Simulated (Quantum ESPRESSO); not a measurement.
# Bands by layer and vacuum level of the (100) face of LiPb (slab Li4Pb3), part 3 of 9

Aim: the bands that angle-resolved photoemission would see on the (100) face of LiPb (slab Li4Pb3), and the vacuum level.

Quantum ESPRESSO 7.5; DFT, PBEsol, plane waves, ultrasoft GBRV pseudopotentials, scalar-relativistic (the session's first sound run).

So far. Step 2 (The crystal that the slab is cut from): The run ends at a pressure of -1.19 GPa.

## Step 4: Self-consistent run

The self-consistent run comes first.

scf.in reads:

```
&control
  calculation = 'scf'
  prefix = 'pes'
  outdir = './tmp'
  pseudo_dir = './pp'
  tprnfor = .true.
/
&system
  ibrav = 0
  nat = 7
  ntyp = 2
  ecutwfc = 40.0
  ecutrho = 200.0
  occupations = 'smearing'
  nbnd = 37
  smearing = 'fd'
  degauss = 0.00367
/
&electrons
  conv_thr = 4.2e-08
  mixing_beta = 0.3
  electron_maxstep = 120
  mixing_mode = 'local-TF'
/
ATOMIC_SPECIES
Li 6.9400 li_pbesol_v1.4.uspp.F.UPF
Pb 207.2000 pb_pbesol_v1.uspp.F.UPF
CELL_PARAMETERS angstrom
 3.541842850 0.000000000 0.000000000
 0.000000000 3.541842850 0.000000000
 0.000000000 0.000000000 23.625529810
ATOMIC_POSITIONS crystal
Li 0.500000000 0.500000000 0.711493410
Pb 1.000000000 1.000000000 0.647593950
Li 0.500000000 0.500000000 0.574957960
Pb 1.000000000 1.000000000 0.500000000
Li 0.500000000 0.500000000 0.425042040
Pb 1.000000000 1.000000000 0.352406050
Li 0.500000000 0.500000000 0.288506590
K_POINTS automatic
10 10 1 0 0 0
```

Command:

```bash
> OMP_NUM_THREADS=1 mpirun -n 4 pw.x -nk 4 -in scf.in > scf.out
```

Output:

```text
[banner, memory and clock lines left out]
Program PWSCF v.7.5 starts

          URL

     Message from routine setup:
     using ibrav=0 with symmetry is DISCOURAGED, use correct ibrav instead

     G-vector sticks info

     bravais-lattice index     =            0
     lattice parameter (alat)  =       6.6931  a.u.
     unit-cell volume          =    2000.0310 (a.u.)^3
     number of atoms/cell      =            7
     number of atomic types    =            2
     number of electrons       =        54.00
     number of Kohn-Sham states=           37
     kinetic-energy cutoff     =      40.0000  Ry
     charge density cutoff     =     200.0000  Ry
     scf convergence threshold =      4.2E-08
     mixing beta               =       0.3000
     number of iterations used =            8  local-TF  mixing
     Exchange-correlation= SLA  PW   PSX  PSC
                           (   1   4  10   8   0   0   0)

     celldm(1)=   6.693113  celldm(2)=   0.000000  celldm(3)=   0.000000
     celldm(4)=   0.000000  celldm(5)=   0.000000  celldm(6)=   0.000000

     crystal axes: (cart. coord. in units of alat)
               a(1) = (   1.000000   0.000000   0.000000 )
               a(2) = (   0.000000   1.000000   0.000000 )
               a(3) = (   0.000000   0.000000   6.670406 )

     reciprocal axes: (cart. coord. in units 2 pi/alat)
               b(1) = (  1.000000  0.000000  0.000000 )
               b(2) = (  0.000000  1.000000  0.000000 )
               b(3) = (  0.000000  0.000000  0.149916 )

     PseudoPot. # 1 for Li read from file:
     ./pp/li_pbesol_v1.4.uspp.F.UPF
     Pseudo is Ultrasoft, Zval =  3.0
     Generated by new atomic code, or converted to UPF format
     Using radial grid of  751 points,  5 beta functions with:
                l(1) =   0
                l(2) =   0
                l(3) =   0
                l(4) =   1
                l(5) =   1
     Q(r) pseudized with 10 coefficients,  rinner =    1.150   1.150   1.150

     PseudoPot. # 2 for Pb read from file:
     ./pp/pb_pbesol_v1.uspp.F.UPF
     Pseudo is Ultrasoft + core correction, Zval = 14.0
     Generated by new atomic code, or converted to UPF format
     Using radial grid of  899 points,  6 beta functions with:
                l(1) =   0
                l(2) =   0
                l(3) =   1
                l(4) =   1
                l(5) =   2
                l(6) =   2
     Q(r) pseudized with  6 coefficients,  rinner =    1.000   1.000   1.000
                                                       1.000   1.000

     atomic species   valence    mass     pseudopotential
     Li                3.00     6.94000     Li( 1.00)
     Pb               14.00   207.20000     Pb( 1.00)

     16 Sym. Ops., with inversion, found

   Cartesian axes

     site n.     atom                  positions (alat units)
         1        Li     tau(   1) = (   0.5000000   0.5000000   4.7459499  )
         2        Pb     tau(   2) = (   1.0000000   1.0000000   4.3197146  )
         3        Li     tau(   3) = (   0.5000000   0.5000000   3.8352030  )
         4        Pb     tau(   4) = (   1.0000000   1.0000000   3.3352030  )
         5        Li     tau(   5) = (   0.5000000   0.5000000   2.8352030  )
         6        Pb     tau(   6) = (   1.0000000   1.0000000   2.3506914  )
         7        Li     tau(   7) = (   0.5000000   0.5000000   1.9244561  )

     number of k points=    21  Fermi-Dirac smearing, width (Ry)=  0.0037
                       cart. coord. in units 2pi/alat
        k(    1) = (   0.0000000   0.0000000   0.0000000), wk =   0.0200000
        k(    2) = (   0.0000000   0.1000000   0.0000000), wk =   0.0800000
        k(    3) = (   0.0000000   0.2000000   0.0000000), wk =   0.0800000
        k(    4) = (   0.0000000   0.3000000   0.0000000), wk =   0.0800000
        k(    5) = (   0.0000000   0.4000000   0.0000000), wk =   0.0800000
        k(    6) = (   0.0000000  -0.5000000   0.0000000), wk =   0.0400000
        k(    7) = (   0.1000000   0.1000000   0.0000000), wk =   0.0800000
        k(    8) = (   0.1000000   0.2000000   0.0000000), wk =   0.1600000
        k(    9) = (   0.1000000   0.3000000   0.0000000), wk =   0.1600000
        k(   10) = (   0.1000000   0.4000000   0.0000000), wk =   0.1600000
        k(   11) = (   0.1000000  -0.5000000   0.0000000), wk =   0.0800000
        k(   12) = (   0.2000000   0.2000000   0.0000000), wk =   0.0800000
        k(   13) = (   0.2000000   0.3000000   0.0000000), wk =   0.1600000
        k(   14) = (   0.2000000   0.4000000   0.0000000), wk =   0.1600000
        k(   15) = (   0.2000000  -0.5000000   0.0000000), wk =   0.0800000
        k(   16) = (   0.3000000   0.3000000   0.0000000), wk =   0.0800000
        k(   17) = (   0.3000000   0.4000000   0.0000000), wk =   0.1600000
        k(   18) = (   0.3000000  -0.5000000   0.0000000), wk =   0.0800000
        k(   19) = (   0.4000000   0.4000000   0.0000000), wk =   0.0800000
        k(   20) = (   0.4000000  -0.5000000   0.0000000), wk =   0.0800000
        k(   21) = (  -0.5000000  -0.5000000   0.0000000), wk =   0.0200000

     Dense  grid:    95453 G-vectors     FFT dimensions: (  32,  32, 216)

     Smooth grid:    68419 G-vectors     FFT dimensions: (  27,  27, 180)

     Check: negative core charge=   -0.000007

     Initial potential from superposition of free atoms

     starting charge      52.1904, renormalised to      54.0000

     negative rho (up, down):  4.678E-02 0.000E+00
     Starting wfcs are   47 randomized atomic wfcs

     per-process dynamical memory:   100.8 Mb

     Self-consistent Calculation

     iteration #  1     ecut=    40.00 Ry     beta= 0.30
     Davidson diagonalization with overlap
     ethr =  1.00E-02,  avg # of iterations =  7.8

     negative rho (up, down):  6.988E-02 0.000E+00

     total energy              =    -549.74493917 Ry
     estimated scf accuracy    <      14.42440364 Ry

     iteration #  2     ecut=    40.00 Ry     beta= 0.30
     Davidson diagonalization with overlap
     ethr =  1.00E-02,  avg # of iterations =  1.0

     negative rho (up, down):  1.089E-01 0.000E+00

     total energy              =    -548.80418171 Ry
     estimated scf accuracy    <       8.69255661 Ry

     iteration #  3     ecut=    40.00 Ry     beta= 0.30
     Davidson diagonalization with overlap
     ethr =  1.00E-02,  avg # of iterations =  1.2

     negative rho (up, down):  8.998E-02 0.000E+00

     total energy              =    -549.24998155 Ry
     estimated scf accuracy    <       0.07805032 Ry

     iteration #  4     ecut=    40.00 Ry     beta= 0.30
[...]
negative rho (up, down):  4.796E-02 0.000E+00

     total energy              =    -549.24589649 Ry
     estimated scf accuracy    <       0.00007795 Ry

     iteration # 12     ecut=    40.00 Ry     beta= 0.30
     Davidson diagonalization with overlap
     ethr =  1.28E-07,  avg # of iterations =  1.8

     negative rho (up, down):  5.035E-02 0.000E+00

     total energy              =    -549.24590410 Ry
     estimated scf accuracy    <       0.00006290 Ry

     iteration # 13     ecut=    40.00 Ry     beta= 0.30
     Davidson diagonalization with overlap
     ethr =  1.16E-07,  avg # of iterations =  5.7

     negative rho (up, down):  4.930E-02 0.000E+00

     total energy              =    -549.24594328 Ry
     estimated scf accuracy    <       0.00003744 Ry

     iteration # 14     ecut=    40.00 Ry     beta= 0.30
     Davidson diagonalization with overlap
     ethr =  6.93E-08,  avg # of iterations =  6.6

     negative rho (up, down):  4.918E-02 0.000E+00

     total energy              =    -549.24596571 Ry
     estimated scf accuracy    <       0.00000208 Ry

     iteration # 15     ecut=    40.00 Ry     beta= 0.30
     Davidson diagonalization with overlap
     ethr =  3.86E-09,  avg # of iterations = 11.7

     negative rho (up, down):  4.906E-02 0.000E+00

     total energy              =    -549.24597109 Ry
     estimated scf accuracy    <       0.00000019 Ry

     iteration # 16     ecut=    40.00 Ry     beta= 0.30
     Davidson diagonalization with overlap
     ethr =  3.49E-10,  avg # of iterations = 11.2

     negative rho (up, down):  4.908E-02 0.000E+00

     total energy              =    -549.24597123 Ry
     estimated scf accuracy    <       0.00000005 Ry

     iteration # 17     ecut=    40.00 Ry     beta= 0.30
     Davidson diagonalization with overlap
     ethr =  9.19E-11,  avg # of iterations =  8.0

     negative rho (up, down):  4.908E-02 0.000E+00

     End of self-consistent calculation

          k = 0.0000 0.0000 0.0000 (  8577 PWs)   bands (ev):

   -44.1066 -44.1066 -43.4785 -43.4779 -14.3567 -14.3102 -14.2878 -14.2873
   -14.1756 -14.1756 -14.1510 -14.1164 -14.1047 -14.0657 -14.0657 -14.0566
   -14.0566 -14.0564 -14.0563  -7.8962  -7.4049  -6.7778  -0.9816   0.3656
     2.0146   3.4283   4.3343   4.8482   4.8482   5.0796   5.3877   5.3877
     6.2077   6.3794   6.3794   7.2543   8.1741

          k = 0.0000 0.1000 0.0000 (  8577 PWs)   bands (ev):

   -44.1065 -44.1065 -43.4784 -43.4777 -14.3426 -14.3022 -14.2726 -14.2715
   -14.1846 -14.1747 -14.1425 -14.1236 -14.0958 -14.0743 -14.0649 -14.0647
   -14.0640 -14.0637 -14.0557  -7.7976  -7.3055  -6.6757  -0.8905   0.4623
     2.1218   3.5369   3.7642   4.2179   4.4818   4.9868   5.0430   5.1966
     5.5272   6.3253   6.5138   7.3640   8.4963

          k = 0.0000 0.2000 0.0000 (  8569 PWs)   bands (ev):

   -44.1062 -44.1062 -43.4781 -43.4774 -14.3240 -14.2672 -14.2407 -14.2321
   -14.2078 -14.1723 -14.1425 -14.1127 -14.0967 -14.0858 -14.0836 -14.0834
   -14.0664 -14.0625 -14.0536  -7.5104  -7.0151  -6.3762  -0.6340   0.7385
     1.9726   2.3232   2.5276   3.0920   3.8646   4.7913   5.3917   5.5448
     5.9346   6.6471   6.9029   7.4488   7.6750

          k = 0.0000 0.3000 0.0000 (  8552 PWs)   bands (ev):

   -44.1059 -44.1059 -43.4777 -43.4771 -14.3155 -14.2372 -14.2253 -14.2154
   -14.1799 -14.1694 -14.1656 -14.1241 -14.1116 -14.1077 -14.1075 -14.0612
   -14.0596 -14.0510 -14.0184  -7.0736  -6.5705  -5.9140  -0.2695   0.3169
     0.7175   1.0918   1.4036   2.9628   4.3353   5.1991   6.0234   6.1031
     6.2703   6.5711   6.8801   7.2467   7.4970

          k = 0.0000 0.4000 0.0000 (  8560 PWs)   bands (ev):

[...]
6.7680   6.9613   6.9704   7.3277   7.9895

          k = 0.0000-0.5000 0.0000 (  8514 PWs)   bands (ev):

[...]
7.1938   7.2034   7.3204   7.9286   8.1345

          k = 0.1000 0.1000 0.0000 (  8557 PWs)   bands (ev):

[...]
5.3133   5.3875   6.4431   7.4718   8.4931

          k = 0.1000 0.2000 0.0000 (  8556 PWs)   bands (ev):

[...]
5.5480   5.6625   6.7655   7.4029   7.7835

          k = 0.1000 0.3000 0.0000 (  8540 PWs)   bands (ev):

[...]
5.9887   6.2389   6.2921   7.2087   7.3670

          k = 0.1000 0.4000 0.0000 (  8528 PWs)   bands (ev):

[...]
6.1905   6.2614   6.9344   7.1426   7.1708

          k = 0.1000-0.5000 0.0000 (  8516 PWs)   bands (ev):

[...]
6.4181   6.5862   7.2417   7.3146   7.3447

          k = 0.2000 0.2000 0.0000 (  8549 PWs)   bands (ev):

[...]
5.2522   6.0092   7.0391   7.1181   8.0643

          k = 0.2000 0.3000 0.0000 (  8529 PWs)   bands (ev):

[...]
5.6689   6.3006   6.5666   7.2625   7.6452

          k = 0.2000 0.4000 0.0000 (  8529 PWs)   bands (ev):

[...]
5.2298   6.4080   6.5442   7.2900   7.3171

          k = 0.2000-0.5000 0.0000 (  8526 PWs)   bands (ev):

[...]
5.1779   5.9871   6.8804   7.0156   7.5260

          k = 0.3000 0.3000 0.0000 (  8540 PWs)   bands (ev):

[...]
5.9994   6.2352   7.0343   7.1129   7.4070

          k = 0.3000 0.4000 0.0000 (  8520 PWs)   bands (ev):

[...]
5.5927   6.2864   6.5497   6.7617   6.7807

          k = 0.3000-0.5000 0.0000 (  8562 PWs)   bands (ev):

[...]
5.3217   5.7881   5.9167   6.7654   6.9179

          k = 0.4000 0.4000 0.0000 (  8550 PWs)   bands (ev):

[...]
5.3797   5.7338   5.7956   6.3692   6.4398

          k = 0.4000-0.5000 0.0000 (  8574 PWs)   bands (ev):

   -44.1045 -44.1045 -43.4762 -43.4756 -14.2823 -14.2608 -14.2511 -14.2279
   -14.2277 -14.1926 -14.1474 -14.1381 -14.1323 -14.1237 -14.0167 -14.0145
   -13.9607 -13.9400 -13.9371  -4.9703  -4.4407  -3.7943  -0.3207   0.1765
     0.3888   0.9162   1.0187   1.8207   2.0980   3.8364   5.0408   5.0693
     5.1497   5.2363   5.6396   6.1804   6.3608

          k =-0.5000-0.5000 0.0000 (  8580 PWs)   bands (ev):

   -44.1044 -44.1044 -43.4761 -43.4755 -14.2917 -14.2600 -14.2600 -14.2376
   -14.2374 -14.1870 -14.1466 -14.1466 -14.1315 -14.1315 -14.0096 -13.9956
   -13.9507 -13.9222 -13.9221  -4.7056  -4.1740  -3.5443  -0.1637  -0.1637
     0.3634   0.3634   1.2928   1.2928   2.5112   4.3195   4.7338   4.7904
     4.9287   5.1741   5.1741   6.2148   6.2148

     the Fermi energy is     2.4572 ev

!    total energy              =    -549.24597133 Ry
     estimated scf accuracy    <       0.00000003 Ry
     smearing contrib. (-TS)   =      -0.00158894 Ry
     internal energy E=F+TS    =    -549.24438239 Ry

     The total energy is F=E-TS. E is the sum of the following terms:
     one-electron contribution =   -1961.64520593 Ry
     hartree contribution      =     995.79698800 Ry
     xc contribution           =    -202.42887999 Ry
     ewald contribution        =     619.03271554 Ry

     convergence has been achieved in  17 iterations

     negative rho (up, down):  4.908E-02 0.000E+00

     Forces acting on atoms (cartesian axes, Ry/au):

     atom    1 type  1   force =     0.00000000    0.00000000    0.00013235
     atom    2 type  2   force =     0.00000000    0.00000000   -0.00135873
     atom    3 type  1   force =     0.00000000    0.00000000   -0.00058255
     atom    4 type  2   force =     0.00000000    0.00000000    0.00000000
     atom    5 type  1   force =     0.00000000    0.00000000    0.00058255
     atom    6 type  2   force =     0.00000000    0.00000000    0.00135873
     atom    7 type  1   force =     0.00000000    0.00000000   -0.00013235

     Total force =     0.002099     Total SCF correction =     0.000409
     SCF correction compared to forces is large: reduce conv_thr to get better values

     XML data file, charge density, pseudopotentials, collected wavefunctions

                                        0.00s GPU  (     799 calls)
```

It took 58 s on 4 MPI ranks of Intel Xeon Platinum 8488C (Sapphire Rapids), shared host; 3.8 min of CPU time.

This step gave:

```yaml
free_energy: -7472.8721 eV
fermi_energy: 2.457 eV
```

## Step 5: Planar potential and vacuum level

pp.x writes the bare plus Hartree potential and average.x takes its planar mean, whose flat part in the vacuum is the vacuum level.

pp.in reads:

```
&inputpp
  prefix = 'pes'
  outdir = './tmp'
  filplot = 'v.dat'
  plot_num = 11
/
```

average.in reads:

```
1
v.dat
1.0
400
3
3.779
```

Command:

```bash
> OMP_NUM_THREADS=1 pp.x -in pp.in > pp.out
> OMP_NUM_THREADS=1 average.x < average.in > average.out
```

Output:

```text
[banner, memory and clock lines left out]
Program POST-PROC v.7.5 starts

          URL

     ./tmp/pes.save/

     IMPORTANT: XC functional enforced from input :
     Exchange-correlation= PBESOL
                           (   1   4  10   8   0   0   0)
     Any further DFT definition will be discarded
     Please, verify this is what you really want

     G-vector sticks info

     Check: negative core charge=   -0.000007

     negative rho (up, down):  4.908E-02 0.000E+00

     Calling punch_plot, plot_num =  11
     Writing data to file  v.dat
     Message from routine chdens:
     namelist plot not found or invalid, exiting
```

The job ended after 3.1 s (1 MPI rank).

Numbers from this step:

```
work function, upper face : 2.842 eV
work function, lower face : 2.842 eV
```

From the Fermi level. Table of planar mean, electrostatic potential by z:

| z (Å) | planar mean, electrostatic potential (eV) |
| --- | --- |
| 0 | 2.84 |
| 1 | 2.84 |
| 2 | 2.84 |
| 3 | 2.83 |
| 4 | 2.79 |
| 5 | 2.55 |
| 6 | 1.22 |
| 7 | -1.54 |
| 8 | -11.0 |
| 9 | -5.30 |
| 10 | -0.892 |
| 11 | -3.27 |
| 12 | -12.2 |
| 13 | -0.629 |
| 14 | -0.745 |
| 15 | -11.1 |
| 16 | -5.42 |
| 17 | -0.966 |
| 18 | 1.98 |
| 19 | 2.69 |
| 20 | 2.82 |
| 21 | 2.84 |
| 22 | 2.84 |
| 23 | 2.84 |

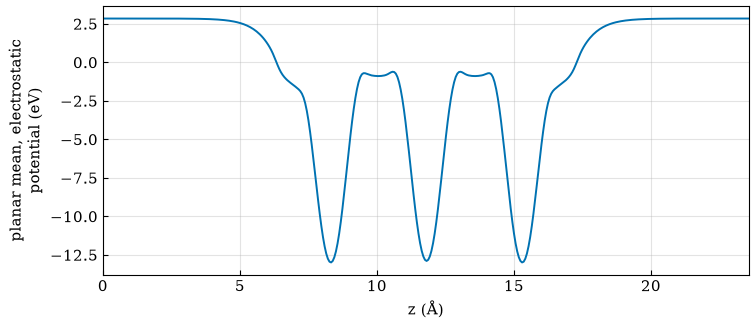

Planar mean, electrostatic potential against z.

[end of part 3 of 9]

[Logs are printed without paths, hosts, clocks, repeated set-up lines and the standing remarks that a program may print on its own settings, such as how far it seeks lower states.]

[Hosts, paths, dates, database ids (printed as entryN), source tags and the programs' standing remarks are cut or masked in the printed files.]

[Maps of the electrostatic potential energy from the unnamed code leave out the sawtooth potential of an applied field or a dipole correction, so their vacuum need not be flat; work functions include it.]
